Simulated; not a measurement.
# Fe₃S₄: which moments are parallel?

Fe₃S₄ (space group R3̄m, No. 166). Collinear spins, LDA+U. Red arrows stand for moments up, blue ones for moments down; the arrows' direction in space is only a way to draw them. Other atoms are drawn small. Thin lines mark a cell that repeats in the calculation.

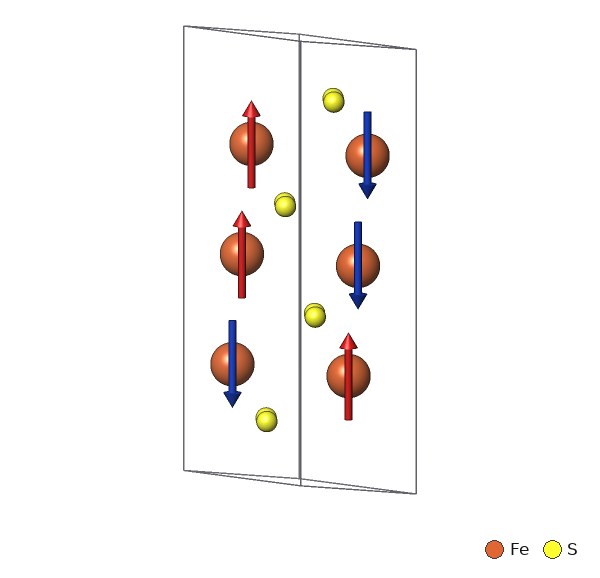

The Fe atoms carry 3.26 to 3.63 μB each, as the program attributes them to the atoms. Weaker moments, up to 0.13 μB on S, have no arrow. Counted once each, as many moments point up as down, so the order is antiferromagnetic. One run doesn't tell whether another order has a lower energy.

The run (SCF, LDA+U, spin-polarised, Fe3S4, 14 atoms, k-mesh 10×10×5, cutoff 420 eV) took 3.7 min on 4 threads of Arm Neoverse V1, shared host.
